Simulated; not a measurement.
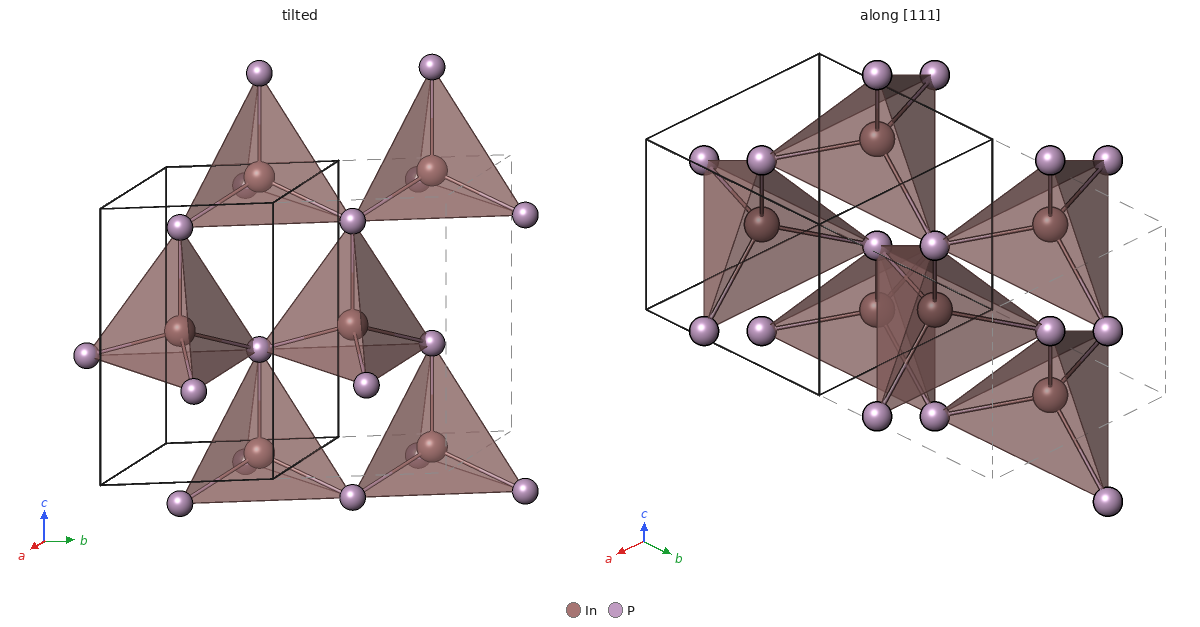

The figure gives a polyhedral picture of the atoms, viewed slightly off an axis and along [111]. The picture spans 1×2×1 cells, one conventional unit cell being drawn with solid lines. A few atoms beyond the faces are included. Cell: a = 4.207 Å, b = 4.207 Å, c = 6.902 Å, α = 90.00°, β = 90.00°, γ = 120.00°.

The formula is InP. The structure has P6_3mc (No. 186) symmetry and a primitive hexagonal lattice. It belongs to the family called wurtzite. There are 4 atoms in the cell: 2 In, 2 P. The polyhedra are InP4 tetrahedra; they share corners. Each In atom has four P in a tetrahedral arrangement at about 2.6 Å around it. The P atoms are each bonded to four In in a tetrahedral arrangement at about 2.6 Å. The bonds build a three-dimensional framework.

Origin of the cell: a structure listed in the Materials Project, with elements exchanged, so it need not be a known form of the compound. Earlier steps of the study may have refined or changed the cell and positions. It was the input of a calculation with the program.

Cost: the run behind this (8 atoms in its input, 3 SCF iterations) took 2.6 min of wall time on one thread of Intel Xeon Platinum 8259CL (Skylake/Cascade Lake), with a peak memory of 0.87 GiB. The host was shared with other jobs. The program was a development build.
